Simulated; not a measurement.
**Single-point calculation, with input and output: SiH3IO**

- system: SiH3IO
- method: RHF-CCSD(T), frozen core/def2-TZVPP

The geometry is a minimum found at another level. The geometry comes from this level: PBE0-D4/def2-TZVP.

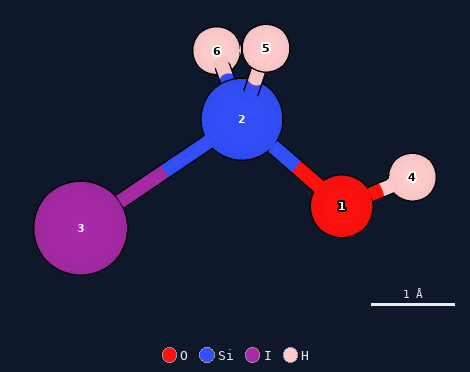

**Figure 1.** The structure (ball-and-stick view, seen at a tilt; atoms are numbered from 1 in the order of the input). Bond lengths as drawn: H–O 0.96 Å, H–Si 1.48 Å, I–Si 2.43 Å and O–Si 1.64 Å.

The input
```yaml
crystal:
  periodic: [false, false, false]
  atoms:
    - {symbol: O, position_ang: [-0.993044, -0.801468, -0.327649]}
    - {symbol: Si, position_ang: [0.223194, 0.225136, 0.062448]}
    - {symbol: I, position_ang: [1.912451, -1.100442, 1.190354]}
    - {symbol: H, position_ang: [-1.758999, -0.442291, -0.779494]}
    - {symbol: H, position_ang: [0.842918, 0.831926, -1.140413]}
    - {symbol: H, position_ang: [-0.226519, 1.287130, 0.994754]}
basis:
  gaussian: {orbitals: def2-TZVPP}
correlation: {method: ccsd_t}
```

Hardware: 2 threads of Arm Neoverse V2, 23 GiB of memory available, shared host.

Run as:
```bash
dft run in.yaml --threads 2 --pin off --events-out ev --progress --plain --max-ram 4352MiB
```

Log
```
Functional definition: HF
  name "HF"
  cite "Fock, Z. Phys. 61, 126 (1930) doi:10.1007/BF01340294"
  parent pbe
  exchange = exact_x
  correlation = 0
1153 factors; integrals over basis functions are off by at most 9.0e-4 eV
mean field evaluation 1: about -18020.5496 eV, gradient 3.5e1 eV
mean field evaluation 2: about -18020.6765 eV, gradient 3.6e1 eV
mean field evaluation 4: about -18023.1047 eV, gradient 2.5e0 eV
mean field evaluation 8: about -18023.1384 eV, gradient 2.0e-1 eV
mean field evaluation 16: about -18020.5497 eV, gradient 3.5e1 eV
mean field -18023.13861851 eV, -662.3381277080 hartree, gradient 2.0e-6 eV, S^2 0.000000; 0 other end points of the search recorded, 0 dependent functions left out
10 core orbitals not correlated: weight in the atoms' cores, before any rotation towards them, 1.000 or more for the frozen orbitals, at most 0.000 for the correlated occupied ones
reference -18023.13861851 eV, -662.3381277080 hartree; 15, 15 occupied and 140, 140 virtual orbitals, 1153 factors
second order -23.43836695 eV of doubles, -0.00000000 eV of singles
cycle   1  -22.51479735 eV  change    9.2e-1 eV  update   9.3e-2
cycle   2  -23.06615875 eV  change   -5.5e-1 eV  update   2.5e-2
cycle   3  -23.13822593 eV  change   -7.2e-2 eV  update   1.1e-2
cycle   4  -23.11734113 eV  change    2.1e-2 eV  update   2.5e-3
cycle   5  -23.11797635 eV  change   -6.4e-4 eV  update   1.2e-3
cycle   6  -23.11860610 eV  change   -6.3e-4 eV  update   2.8e-4
cycle   7  -23.11833282 eV  change    2.7e-4 eV  update   1.1e-4
cycle   8  -23.11828188 eV  change    5.1e-5 eV  update   3.2e-5
cycle   9  -23.11830376 eV  change   -2.2e-5 eV  update   1.2e-5
```

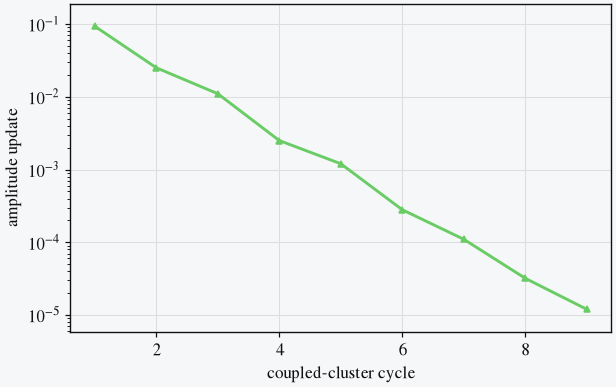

**Figure 2.** Convergence of the coupled-cluster equations: amplitude update against the coupled-cluster cycle. The residual falls at every step.

```
perturbative correction -0.62806418 eV, -0.0230809330 hartree
Total energy: -18046.88498645 eV, -663.2107906341 hartree
```

Results in brief

- outcome: converged
- total energy: −18046.8850 eV
- mean-field energy: −18023.1386 eV
- CCSD correlation: −23.1183 eV
- (T) correction: −0.6281 eV
- T1 diagnostic: 0.009
- SCF solution under orbital rotations: stable
- wall time: 45 s (CPU time 89 s)
- peak memory: 1.5 GiB
